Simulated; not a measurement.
**Collinear magnetic orders of SrFe2As2**

Does SrFe2As2 prefer parallel or opposed moments?

Calculated with an electronic-structure code; PBEsol; plane-wave spin-polarised DFT, collinear, PAW, self-consistent single point; PAW set soft_1.

**What experiment says.**

For SrFe2As2, orthorhombic, distorted ThCr2Si2-type (from an earlier study), “Magnetic and lattice coupling in single-crystal SrFe2As2: A neutron scattering study” (2009, arxiv:0908.4253) quotes earlier work: moment (ordered moment per Fe from muon spin rotation) 0.8 μB [Literature value from a local probe, moment inferred indirectly; sample form and …].

This is a report of a sequence of runs, with most program output left out.

In doubt: couplings from runs with rigid moments are approximate, which bears on exchange couplings and what follows from them.

### Step 1. The starting structure

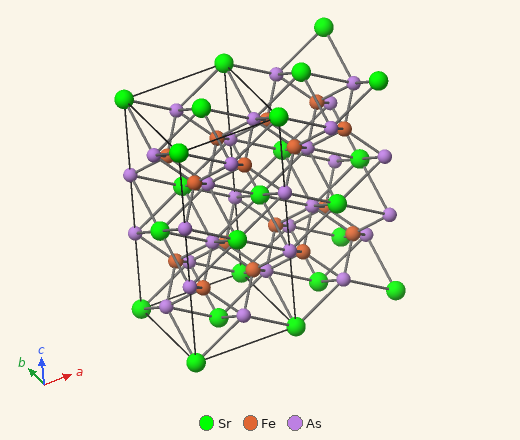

Start, viewed from a free direction; strontium green, iron orange, arsenic purple. 2×1×1 cells are drawn. This picture shows the conventional cell, with its axes. Some periodic images of atoms are drawn too.

### Step 2. Start 1: ferro ++

The first start has every moment pointing the same way.

input.yaml reads:

```yaml
crystal:
  lattice:
    - [0.0, 2.78915, 6.14825]
    - [2.75875, 0.0, 6.14825]
    - [2.75875, 2.78915, 0.0]
  atoms:
    - { symbol: Sr, position: [0.0, 0.0, 0.0] }
    - { symbol: Fe, position: [0.75, 0.75, 0.75], spin: 2.8 }
    - { symbol: Fe, position: [0.25, 0.25, 0.25], spin: 2.8 }
    - { symbol: As, position: [0.3612, 0.3612, 0.6388] }
    - { symbol: As, position: [0.6388, 0.6388, 0.3612] }
magnetization:
  spin_polarized: true
kpoints:
  mp_grid: { grid: [10, 10, 10] }
hamiltonian:
  xc: pbesol
  pseudopotentials: { kind: paw, paw: { folder: soft_1 }, xc_functional: pbe }
scf:
  occupations: { method: fermi_dirac, width: 0.1 }
  lower_state_search: "off"
checkpoint:
  write: ground.run
  compress: false
  write_wavefunctions: false
  write_every: 100000
```

Command:

```sh
dft run input.yaml --threads 4 --pin off --max-ram 8192MiB --backend cpu --events-out ev --progress --plain --runs-dir out
```

It took 1.7 min on 4 threads of Arm Neoverse V1, shared host; peak memory 1.1 GiB.

Site moment by atom:

| atom | site moment (μB) |
| --- | --- |
| Sr1 | 0.004 |
| Fe2 | 0.656 |
| Fe3 | 0.656 |
| As4 | -0.032 |
| As5 | -0.032 |

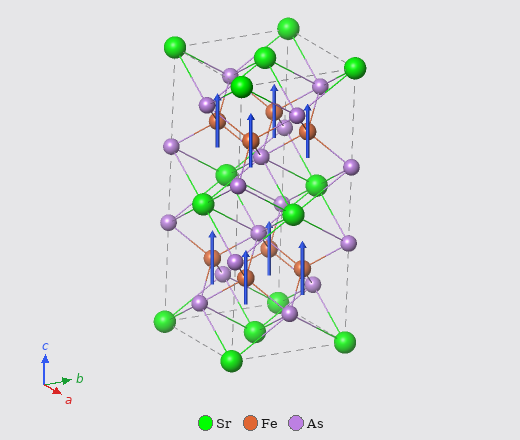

Site moment as arrows, the longest 0.656 μB. Up and down stand for the sign. Arrows give size and sign along the axis of quantisation, drawn up and down the page. Some periodic images of atoms are drawn too.

The run ends ferromagnetic, with moments up to 0.656 μB.

### Step 3. Start 2: antiferro +−

Opposed moments come next; the k mesh has the same density, so that energies compare.

Edit input.yaml of step 2 so:

```diff
@@ -8,3 +8,3 @@
     - { symbol: Fe, position: [0.75, 0.75, 0.75], spin: 2.8 }
-    - { symbol: Fe, position: [0.25, 0.25, 0.25], spin: 2.8 }
+    - { symbol: Fe, position: [0.25, 0.25, 0.25], spin: -2.8 }
     - { symbol: As, position: [0.3612, 0.3612, 0.6388] }
```

Run time: 90 s. Hardware: 4 threads; peak memory 1.2 GiB; 5.9 min of CPU time.

Site moment by atom:

| atom | site moment (μB) |
| --- | --- |
| Sr1 | 0.00 |
| Fe2 | 1.69 |
| Fe3 | -1.69 |
| As4 | 0.00 |
| As5 | 0.00 |

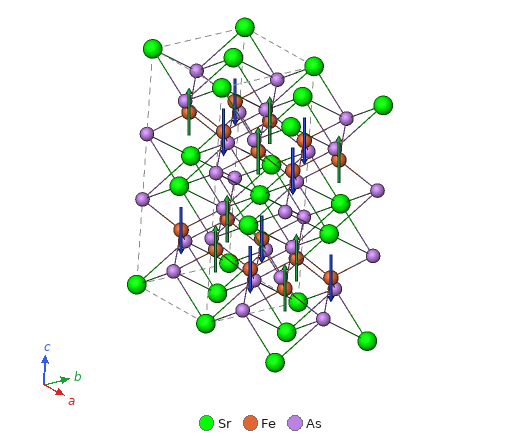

Site moment as arrows, the longest 1.69 μB. Up and down stand for the sign. Arrows give size and sign along the axis of quantisation, drawn up and down the page. The two directions have two colours. 2×1×1 conventional cells are drawn. Some periodic images of atoms are drawn too.

The run ends antiferromagnetic, with moments up to 1.69 μB, 19.7 meV an atom below the first run in free energy.

### Step 4. Start 3: antiferro q=(0,1/2,1/2) +−+−

Wavevectors q are in fractions of the reciprocal vectors of the first cell as typed.

This order needs a doubled cell of 10 atoms.

input.yaml, the sections that differ from step 3:

```yaml
crystal:
  lattice:
    - [0.0, 2.78915, 6.14825]
    - [5.5175, 0.0, 12.2965]
    - [5.5175, 2.78915, 6.14825]
  atoms:
    - { symbol: Sr, position: [0.0, 0.0, 0.0] }
    - { symbol: Sr, position: [0.0, 0.5, 0.0] }
    - { symbol: Fe, position: [0.75, 0.0, 0.75], spin: 2.8 }
    - { symbol: Fe, position: [0.75, 0.5, 0.75], spin: -2.8 }
    - { symbol: Fe, position: [0.25, 0.0, 0.25], spin: 2.8 }
    - { symbol: Fe, position: [0.25, 0.5, 0.25], spin: -2.8 }
    - { symbol: As, position: [0.3612, 0.8612, 0.6388] }
    - { symbol: As, position: [0.3612, 0.3612, 0.6388] }
    - { symbol: As, position: [0.6388, 0.1388, 0.3612] }
    - { symbol: As, position: [0.6388, 0.6388, 0.3612] }
kpoints:
  mp_grid: { grid: [10, 5, 10] }
# magnetization, hamiltonian, scf, checkpoint: as in step 3
```

The job ended after 48 s (4 threads; peak memory 2 GiB).

Site moment by atom:

| atom | site moment (μB) |
| --- | --- |
| Sr1 | 0.00 |
| Sr2 | 0.00 |
| Fe3 | 1.91 |
| Fe4 | -1.91 |
| Fe5 | 1.91 |
| Fe6 | -1.91 |
| As7 | 0.00 |
| As8 | 0.00 |
| As9 | 0.00 |
| As10 | 0.00 |

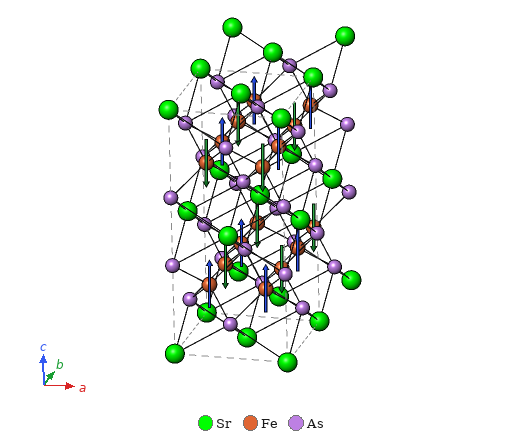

Site moment as arrows, the longest 1.91 μB. Up and down stand for the sign. Arrows give size and sign along the axis of quantisation, drawn up and down the page. The two directions have two colours. 1×2×1 conventional cells are drawn. Some periodic images of atoms are drawn too.

The run ends antiferromagnetic, with moments up to 1.91 μB, 45.3 meV an atom below the first run in free energy.

### Step 5. Order 4, typed as antiferro q=(1/2,0,1/2) +−−+

A self-consistent run from these starting moments shows which magnetic state they lead to.

This order needs a doubled cell of 10 atoms.

This run holds the same structure in another cell (a 6.751 → 13.503 Å, b 13.478 → 6.739 Å, c 8.719 → 8.748 Å, α 25.5 → 39.6°, β 39.3 → 25.4°).

input.yaml, the sections that differ from step 4:

```yaml
crystal:
  lattice:
    - [0.0, 5.5783, 12.2965]
    - [2.75875, 0.0, 6.14825]
    - [2.75875, 5.5783, 6.14825]
  atoms:
    - { symbol: Sr, position: [0.0, 0.0, 0.0] }
    - { symbol: Sr, position: [0.5, 0.0, 0.0] }
    - { symbol: Fe, position: [0.0, 0.75, 0.75], spin: 2.8 }
    - { symbol: Fe, position: [0.5, 0.75, 0.75], spin: -2.8 }
    - { symbol: Fe, position: [0.0, 0.25, 0.25], spin: -2.8 }
    - { symbol: Fe, position: [0.5, 0.25, 0.25], spin: 2.8 }
    - { symbol: As, position: [0.8612, 0.3612, 0.6388] }
    - { symbol: As, position: [0.3612, 0.3612, 0.6388] }
    - { symbol: As, position: [0.1388, 0.6388, 0.3612] }
    - { symbol: As, position: [0.6388, 0.6388, 0.3612] }
kpoints:
  mp_grid: { grid: [5, 10, 10] }
# magnetization, hamiltonian, scf, checkpoint: as in step 4
```

Run time: 46 s. Hardware: 4 threads; peak memory 2 GiB; 3 min of CPU time.

The run ends antiferromagnetic, with moments up to 1.87 μB, 41.1 meV an atom below the first run in free energy.

### Step 6. Run 5 (antiferro q=(1/2,1/2,0) +−+−)

This order needs a doubled cell of 10 atoms.

This run holds the same structure in another cell (b 6.739 → 12.907 Å, c 8.748 → 3.923 Å, α 39.6 → 72.3°, β 25.4 → 72.9°, γ 33.8 → 16.9°).

input.yaml, the sections that differ from step 5:

```yaml
crystal:
  lattice:
    - [0.0, 5.5783, 12.2965]
    - [2.75875, 2.78915, 12.2965]
    - [2.75875, 2.78915, 0.0]
  atoms:
    - { symbol: Sr, position: [0.0, 0.0, 0.0] }
    - { symbol: Sr, position: [0.5, 0.0, 0.0] }
    - { symbol: Fe, position: [0.0, 0.75, 0.75], spin: 2.8 }
    - { symbol: Fe, position: [0.5, 0.75, 0.75], spin: -2.8 }
    - { symbol: Fe, position: [0.0, 0.25, 0.25], spin: 2.8 }
    - { symbol: Fe, position: [0.5, 0.25, 0.25], spin: -2.8 }
    - { symbol: As, position: [0.0, 0.3612, 0.6388] }
    - { symbol: As, position: [0.5, 0.3612, 0.6388] }
    - { symbol: As, position: [0.0, 0.6388, 0.3612] }
    - { symbol: As, position: [0.5, 0.6388, 0.3612] }
# magnetization, kpoints, hamiltonian, scf, checkpoint: as in step 5
```

It took 47 s on 4 threads; peak memory 2.1 GiB; 3.1 min of CPU time.

The run ends antiferromagnetic, with moments up to 1.63 μB, 14.7 meV an atom below the first run in free energy.

### Step 7. Energies of the orders

Lowest of the starts tried; no proof of the ground state. Ranking, by row:

| typed order | final state | order kept | energy over the lowest (meV an atom) | energy (meV a magnetic atom) | largest moment (μB) | net moment (μB a cell) | atoms |
| --- | --- | --- | --- | --- | --- | --- | --- |
| antiferro q=(0,1/2,1/2) +-+- | antiferromagnetic | yes | 0 | 0 | 1.905 | 0 | 10 |
| antiferro q=(1/2,0,1/2) +--+ | antiferromagnetic | yes | 4.255 | 10.64 | 1.867 | 0 | 10 |
| antiferro +- | antiferromagnetic | yes | 25.65 | 64.13 | 1.689 | 0 | 5 |
| antiferro q=(1/2,1/2,0) +-+- | antiferromagnetic | yes | 30.61 | 76.52 | 1.634 | 0 | 10 |
| ferro ++ | ferromagnetic | yes | 45.31 | 113.3 | 0.656 | 1.274 | 5 |

### Step 8. Do the couplings give these energies?

Couplings from a run on the lowest state (rigid moments), the nearest shells, then any above a tenth of the largest J:

| pair | distance (Å) | mean J (meV) | range within the shell (meV) |
| --- | --- | --- | --- |
| Fe–Fe | 2.76 | 0.577 | 0 |
| Fe–Fe | 2.79 | -21.6 | 0 |
| Fe–Fe | 3.92 | -10.2 | 0 |
| Fe–Fe | 5.52 | -0.993 | 0 |
| Fe–Fe | 5.58 | -2.93 | 0 |
| Fe–Fe | 6.15 | -1.69 | 0 |
| Fe–Fe | 6.18 | 0.259 | 0 |
| Fe–Fe | 6.22 | 1.78 | 0 |

With E = −Σ J e·e over ordered pairs, summed pair by pair out to 10.31 Å, the orders cost (meV a magnetic atom):

| typed order | self-consistent | from the couplings |
| --- | --- | --- |
| antiferro q=(0,1/2,1/2) +-+- | 0.0 | 0.0 |
| antiferro q=(1/2,0,1/2) +--+ | 10.6 | 8.7 |
| antiferro +- | 64.1 | 95.9 |
| antiferro q=(1/2,1/2,0) +-+- | 76.5 | 102.2 |
| ferro ++ | 113.3 | 171.0 |

### Step 9. Results

* lowest state found: antiferromagnetic (typed antiferro q=(0,1/2,1/2) +−+−)
* largest site moment in that state: 1.91 μB
* net moment a cell in that state: 0 μB
* next state: antiferromagnetic, 10.6 meV a magnetic atom higher

Of the runs that finished, the antiferromagnetic state from the start «antiferro q=(0,1/2,1/2) +−+−» lies lowest, with moments up to 1.91 μB, 11 meV a magnetic atom below the next, another antiferromagnetic state. The couplings rank the orders as the self-consistent runs do; the largest miss is 57.7 meV, on an order at 113 meV. These are free energies at a smearing of 0.1 eV; extrapolated to zero width the step to the next state is 13.5 meV a magnetic atom.

To bear in mind: Only free energies at a smearing of 0.1 eV are compared; with states at the Fermi level the differences shift at zero width. Only 5 distinct end states were reached, which is no proof of the ground state: further patterns and wavevectors are not in the ranking. Computed site moments are spin alone, inside a sphere; measured ones hold the orbital part as well. The cell is a database entry; whether it is the phase that this substance takes at low temperature was not checked, so the results belong to this structure alone. The program's own search for lower states was off in the run that this rests on.

Calculation against experiment:

| quantity | measured | PBEsol |
| --- | --- | --- |
| moment (Fe) (μB) | 0.8 | 1.91 (+138.1 %) |

Measured values from arxiv:0908.4253 (2009).

How well it matches: The moment is off by +138.1 %. No cell relaxation is part of this session.

[Logs and program files are shortened in this print: banners, set-up blocks, solver, clock and traceback lines can be left out without a mark of their own.]

[Logs are printed without paths, hosts, clocks, repeated set-up lines and the standing remarks that a program may print on its own settings, such as how far it seeks lower states.]

[Hosts, paths, dates, database ids (printed as entryN), source tags and the programs' standing remarks are cut or masked in the printed files.]

[Where a cell is said to come from a database of computed structures, the database is the Materials Project.]
